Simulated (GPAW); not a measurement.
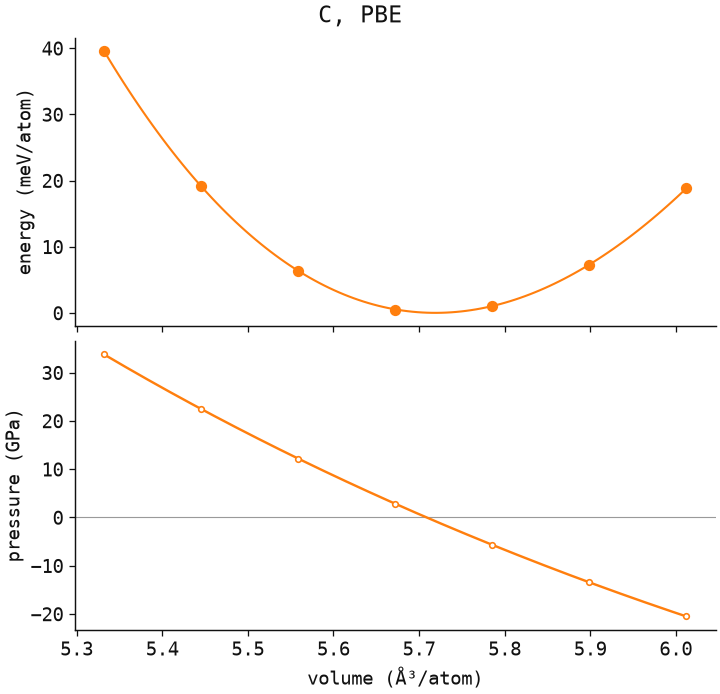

**Figure.** Energy and pressure against volume for C, space group P6_3/mmc (No. 194).

A third-order Birch–Murnaghan fit gives V0 = 5.72 Å³/atom, B0 = 434 GPa and B′ = 3.7. The energy is 39.62 meV/atom at volume 5.3318 Å³/atom and 18.82 meV/atom at 6.0124 Å³/atom; the lowest computed point is at volume 5.6721 Å³/atom (0.51 meV/atom), and no other minimum shows. The pressure falls from 33.79 GPa at volume 5.3318 Å³/atom to −20.54 GPa at 6.0124 Å³/atom, and changes sign near 5.71 Å³/atom.

Calculation (GPAW 26.7.0): PAW DFT in plane waves, on a grid or in atomic orbitals, no spin polarisation; energies at scaled volumes of the given cell, shape and fractions fixed, counted from the fit's minimum, third-order Birch-Murnaghan fit. Level: PBE.

- k mesh: 9×9×5
- occupations: Fermi–Dirac
- smearing width: 0.05 eV
- potentials: PAW data sets made by gpaw setup for the functional
- wave cutoff: 800 eV
- program settings: basis pw

Starting cell:
```xyz
4
Lattice="2.5221 0.0000 0.0000 -1.2611 2.1842 0.0000 0.0000 0.0000 4.1186" Properties=species:S:1:pos:R:3 pbc="T T T"
C     1.2611    0.7281    3.8612
C     0.0000    1.4561    1.8019
C     1.2611    0.7281    2.3167
C     0.0000    1.4561    0.2574
```

Caveats: shape and atomic fractions are frozen while scaling, which makes layered, chain and framework solids too stiff.

Run time: the PBE equation of state behind this (4 atoms in its input) took 49 s of wall time on one thread of AMD EPYC 9R45 (Zen 5). The host was shared, so the time is rough.
